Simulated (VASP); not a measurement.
# Geometry relaxation of Ta (part 1 of 2)

- system: Ta (1 atom in the cell)
- method: Kohn-Sham DFT of a periodic cell, PBEsol, VASP PAW PBE potentials, recommended, no spin polarisation (VASP 6.6.1)

The structure derives from an entry of the Crystallography Open Database.

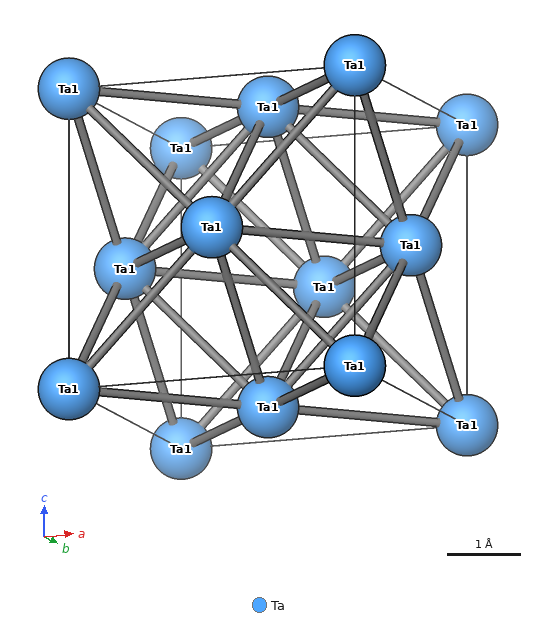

Figure 1. The starting structure (ball-and-stick view of the cell 4 times as large as that of the calculation, set on its symmetry axes, seen at an oblique angle; atoms are numbered from 1 in the order of the input).

### INCAR
```
ALGO = Normal ; EDIFF = 1E-6
EDIFFG = -0.005 ; ENCUT = 600
GGA = PS ; IBRION = 2
ISIF = 3 ; ISMEAR = 0
LASPH = T ; LCHARG = F
LREAL = F ; LWAVE = F
NELM = 100 ; NSW = 100
PREC = Accurate ; SIGMA = 0.1
```

### KPOINTS
```
k-points
0
Gamma
  18 18 18
```

### POSCAR
```
Ta
1.0
    0.0000000000      2.1100000000      2.1100000000
    2.1100000000      0.0000000000      2.1100000000
    2.1100000000      2.1100000000      0.0000000000
Ta
1
Direct
    0.0000000000      0.0000000000      0.0000000000
```

Hardware: 1 thread of Intel Xeon @ 2.50GHz (Skylake/Cascade Lake), 96 GiB of memory available, shared host.

Run as:
```bash
cat potpaw_PBE.64/Ta_pv/POTCAR > POTCAR
mpirun -np 1 vasp_std > vasp.out
```

### OSZICAR
```
N       E                     dE             d eps       ncg     rms          rms(c)
DAV:   1     0.519998425866E+02    0.52000E+02   -0.70885E+03  3510   0.130E+03
DAV:   2    -0.120156116725E+02   -0.64015E+02   -0.63241E+02  4501   0.263E+02
DAV:   3    -0.128401708503E+02   -0.82456E+00   -0.79047E+00  4353   0.290E+01
DAV:   4    -0.128462436060E+02   -0.60728E-02   -0.60517E-02  4147   0.189E+00
DAV:   5    -0.128462847027E+02   -0.41097E-04   -0.41094E-04  4032   0.126E-01    0.125E+01
DAV:   6    -0.124133184878E+02    0.43297E+00   -0.49730E-01  3650   0.825E+00    0.588E+00
DAV:   7    -0.122800159651E+02    0.13330E+00   -0.40177E-01  3722   0.693E+00    0.337E-01
DAV:   8    -0.122777970389E+02    0.22189E-02   -0.37668E-03  3737   0.845E-01    0.111E-01
DAV:   9    -0.122777539105E+02    0.43128E-04   -0.14483E-04  3881   0.130E-01    0.267E-02
DAV:  10    -0.122777518947E+02    0.20158E-05   -0.35688E-06  3859   0.256E-02    0.785E-03
DAV:  11    -0.122777524295E+02   -0.53483E-06   -0.21040E-07  1876   0.692E-03
   1 F= -.12277752E+02 E0= -.12274324E+02  d E =-.122778E+02
       N       E                     dE             d eps       ncg     rms          rms(c)
DAV:   1    -0.128717252363E+02   -0.59397E+00   -0.20883E+01  3555   0.654E+01    0.741E+00
DAV:   2    -0.123521641679E+02    0.51956E+00   -0.67960E-01  3568   0.111E+01    0.254E+00
DAV:   3    -0.122262329387E+02    0.12593E+00   -0.40430E-01  3701   0.810E+00    0.107E+00
DAV:   4    -0.122283758258E+02   -0.21429E-02   -0.49006E-03  3917   0.809E-01    0.122E-01
DAV:   5    -0.122282764417E+02    0.99384E-04   -0.72880E-04  3766   0.339E-01    0.547E-02
DAV:   6    -0.122282751346E+02    0.13072E-05   -0.11522E-05  3705   0.444E-02    0.854E-03
DAV:   7    -0.122282751209E+02    0.13650E-07   -0.17458E-07  2017   0.480E-03
   2 F= -.12228275E+02 E0= -.12225391E+02  d E =0.494773E-01
       N       E                     dE             d eps       ncg     rms          rms(c)
DAV:   1    -0.126075538507E+02   -0.37928E+00   -0.11093E+01  3560   0.502E+01    0.503E+00
DAV:   2    -0.123446261676E+02    0.26293E+00   -0.38743E-01  3570   0.766E+00    0.172E+00
DAV:   3    -0.122875732973E+02    0.57053E-01   -0.19401E-01  3670   0.527E+00    0.599E-01
DAV:   4    -0.122886101303E+02   -0.10368E-02   -0.22633E-03  3861   0.538E-01    0.663E-02
DAV:   5    -0.122886232355E+02   -0.13105E-04   -0.13552E-04  3893   0.136E-01    0.366E-02
DAV:   6    -0.122886229219E+02    0.31363E-06   -0.26937E-06  3667   0.208E-02
   3 F= -.12288623E+02 E0= -.12285146E+02  d E =-.108705E-01
       N       E                     dE             d eps       ncg     rms          rms(c)
DAV:   1    -0.122886592654E+02   -0.36030E-04   -0.10174E-03  3565   0.468E-01    0.484E-02
DAV:   2    -0.122886342666E+02    0.24999E-04   -0.35122E-05  3573   0.751E-02    0.164E-02
DAV:   3    -0.122886289565E+02    0.53101E-05   -0.18556E-05  3698   0.523E-02    0.631E-03
DAV:   4    -0.122886293677E+02   -0.41127E-06   -0.19381E-07  1791   0.530E-03
   4 F= -.12288629E+02 E0= -.12285153E+02  d E =-.108769E-01
```

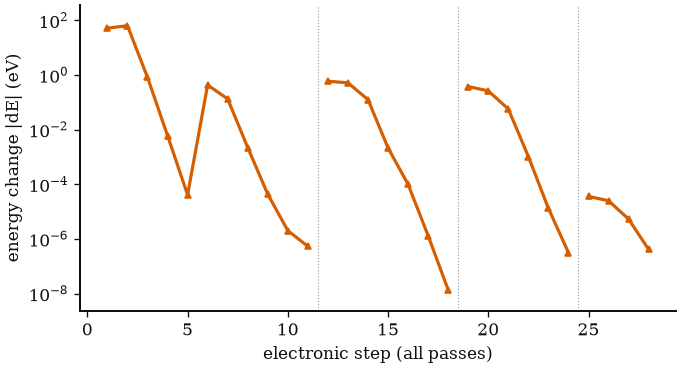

Figure 2. Convergence of the self-consistent field: energy change |dE| against the electronic step. Each stretch between dotted lines is the SCF of one geometry step of a relaxation. The 4 ionic steps take 4 to 11 electronic steps each. The density is held fixed in the first few steps, and dE rises again when its update begins.

### Parts of OUTCAR
```
EDIFF = 1E-6
   EDIFFG = -0.005
   ENCUT = 600
   GGA = PS
   IBRION = 2
   ISIF = 3
   ISMEAR = 0
   LASPH = T
   LREAL = F
   NELM = 100
   NSW = 100
   PREC = Accurate

 ion  position               nearest neighbor table
   1  0.000  0.000  0.000-

  LATTYP: Found a face centered cubic cell.
 ALAT       =     4.2200000000

  Lattice vectors:

 A1 = (   0.0000000000,   2.1100000000,   2.1100000000)
 A2 = (   2.1100000000,   0.0000000000,   2.1100000000)
 A3 = (   2.1100000000,   2.1100000000,   0.0000000000)

Analysis of symmetry for initial positions (statically):
=====================================================================
 Subroutine PRICEL returns:
 Original cell was already a primitive cell.

 Routine SETGRP: Setting up the symmetry group for a
 face centered cubic supercell.

 Subroutine GETGRP returns: Found 48 space group operations
 (whereof 48 operations were pure point group operations)
 out of a pool of 48 trial point group operations.

The static configuration has the point symmetry O_h .

Analysis of symmetry for dynamics (positions and initial velocities):
=====================================================================
 Subroutine PRICEL returns:
 Original cell was already a primitive cell.

 Routine SETGRP: Setting up the symmetry group for a
 face centered cubic supercell.

 Subroutine GETGRP returns: Found 48 space group operations
 (whereof 48 operations were pure point group operations)
 out of a pool of 48 trial point group operations.

The dynamic configuration has the point symmetry O_h .

 Subroutine INISYM returns: Found 48 space group operations
 (whereof 48 operations are pure point group operations),
 and found     1 'primitive' translations

----------------------------------------------------------------------------------------

                                     Primitive cell

  volume of cell :      18.7879

  direct lattice vectors                    reciprocal lattice vectors
     0.000000000  2.110000000  2.110000000    -0.236966825  0.236966825  0.236966825
     2.110000000  0.000000000  2.110000000     0.236966825 -0.236966825  0.236966825
     2.110000000  2.110000000  0.000000000     0.236966825  0.236966825 -0.236966825

  length of vectors
     2.983990617  2.983990617  2.983990617     0.410438580  0.410438580  0.410438580

  position of ions in fractional coordinates (direct lattice)
     0.000000000  0.000000000  0.000000000

  ion indices of the primitive-cell ions
   primitive index   ion index
                 1           1

----------------------------------------------------------------------------------------

 KPOINTS: k-points

Automatic generation of k-mesh.
 Grid dimensions read from file:
 generate k-points for:   18   18   18

 Generating k-lattice:

  Cartesian coordinates                     Fractional coordinates (reciprocal lattice)
    -0.013164824  0.013164824  0.013164824     0.055555556  0.000000000  0.000000000
     0.013164824 -0.013164824  0.013164824     0.000000000  0.055555556  0.000000000
     0.013164824  0.013164824 -0.013164824     0.000000000  0.000000000  0.055555556

  Length of vectors
     0.022802143  0.022802143  0.022802143

  Shift w.r.t. Gamma in fractional coordinates (k-lattice)
     0.000000000  0.000000000  0.000000000

 Subroutine IBZKPT returns following result:
 ===========================================

 Found    195 irreducible k-points:

 Following reciprocal coordinates:
            Coordinates               Weight
  0.000000  0.000000  0.000000      1.000000
  0.055556  0.000000  0.000000      8.000000
  0.111111  0.000000  0.000000      8.000000
  0.166667  0.000000  0.000000      8.000000
  0.222222  0.000000  0.000000      8.000000
  0.277778  0.000000  0.000000      8.000000
  0.333333  0.000000  0.000000      8.000000
  0.388889  0.000000  0.000000      8.000000
  0.444444  0.000000  0.000000      8.000000
  0.500000  0.000000  0.000000      4.000000
  0.055556  0.055556  0.000000      6.000000
  0.111111  0.055556  0.000000     24.000000
  0.166667  0.055556  0.000000     24.000000
  0.222222  0.055556  0.000000     24.000000
  0.277778  0.055556  0.000000     24.000000
  0.333333  0.055556  0.000000     24.000000
  0.388889  0.055556  0.000000     24.000000
  0.444444  0.055556  0.000000     24.000000
  0.500000  0.055556  0.000000     24.000000
 -0.444444  0.055556  0.000000     24.000000
 -0.388889  0.055556  0.000000     24.000000
 -0.333333  0.055556  0.000000     24.000000
 -0.277778  0.055556  0.000000     24.000000
 -0.222222  0.055556  0.000000     24.000000
 [... further k-points ...]
   k-points           NKPTS =    195   k-points in BZ     NKDIM =    195   number of bands    NBANDS=      9
   number of dos      NEDOS =    301   number of ions     NIONS =      1
   total plane-waves  NPLWV =  13824
   dimension x,y,z NGX =    24 NGY =   24 NGZ =   24
   dimension x,y,z NGXF=    48 NGYF=   48 NGZF=   48
   ions per type =               1
   NGX,Y,Z   is equivalent  to a cutoff of  13.37, 13.37, 13.37 a.u.
   NGXF,Y,Z  is equivalent  to a cutoff of  26.74, 26.74, 26.74 a.u.
 SYSTEM =  unknown system
   PREC   = accura    normal or accurate (medium, high low for compatibility)
   ISTART =      0    job   : 0-new  1-cont  2-samecut
   ICHARG =      2    charge: 1-file 2-atom 10-const
   ISPIN  =      1    spin polarized calculation?
   LNONCOLLINEAR =      F non collinear calculations
   LSORBIT =      F    spin-orbit coupling
   LASPH  =      T    aspherical Exc in radial PAW
   ENCUT  =  600.0 eV  44.10 Ry    6.64 a.u.   5.96  5.96  5.96*2*pi/ulx,y,z
   NELM   =    100;   NELMIN=  2; NELMDL= -5     # of ELM steps
   EDIFF  = 0.1E-05   stopping-criterion for ELM
   LREAL  =      F    real-space projection
   EDIFFG = -.5E-02   stopping-criterion for IOM
   NSW    =    100    number of steps for IOM
   IBRION =      2    ionic relax: 0-MD 1-quasi-New 2-CG
   NFREE  =      1    steps in history (QN), initial steepest desc. (CG)
   ISIF   =      3    stress and relaxation
   ISYM   =      2    0-nonsym 1-usesym 2-fastsym
   POTIM  = 0.5000    time-step for ionic-motion
   TEBEG  =    0.0;   TEEND  =   0.0 temperature during run
   PSTRESS=    0.0 pullay stress
   NELECT =      11.0000    total number of electrons
   NUPDOWN=      -1.0000    fix difference up-down
   EMIN   =  10.00;   EMAX   =-10.00  energy-range for DOS
   EFERMI =   0.00;   METHOD = LEGACY
   ISMEAR =     0;   SIGMA  =   0.10  broadening in eV -4-tet -1-fermi 0-gaus
   EFERMI_NEDOS =   21; number of points for ismear=-14 and -15
   IALGO  =     38    algorithm
   IMIX   =      4    mixing-type and parameters
     AMIX     =   0.40;   BMIX     =  1.00
     AMIX_MAG =   1.60;   BMIX_MAG =  1.00
  volume/ion in A,a.u.               =      18.79       126.79
  Fermi-wavevector in a.u.,A,eV,Ry     =   1.369556  2.588086 25.520242  1.875685
  Thomas-Fermi vector in A             =   2.495421
   LORBIT       =      0    0 simple, 1 ext, 2 COOP (PROOUT), +10 PAW based schemes
   GGA     = PS    functional components
   LHFCALC =     F    Hartree Fock is set to
   AEXX    =    0.0000 exact exchange contribution
   IVDW    =     0    specifies the selected vdW correction
   LEPSILON=     F    determine dielectric tensor
   LRPA    =     F    only Hartree local field effects (RPA)
 conjugate gradient relaxation of ions
 non-spin polarized calculation
 Gauss-broadening in eV      SIGMA  =   0.10
  energy-cutoff  :      600.00
  volume of cell :       18.79
 maximum number of plane-waves:       640
   NGX = 11   NGY = 11   NGZ = 11

--------------------------------------- Ionic step        1  -------------------------------------------

 number of electron      11.0000001 magnetization

 Free energy of the ion-electron system (eV)
  ---------------------------------------------------
  ext. energy  EPLUGINS =         0.00000000
  ---------------------------------------------------
  free energy    TOTEN  =       -12.27775243 eV

  energy without entropy =      -12.27089575  energy(sigma->0) =      -12.27432409

------------------------ aborting loop because EDIFF is reached ----------------------------------------
```

Run time: the PBEsol cell relaxation behind this took 44 s of wall time on one MPI rank of Intel Xeon Platinum 8259CL (Skylake/Cascade Lake). The machine was shared, so the time is rough.
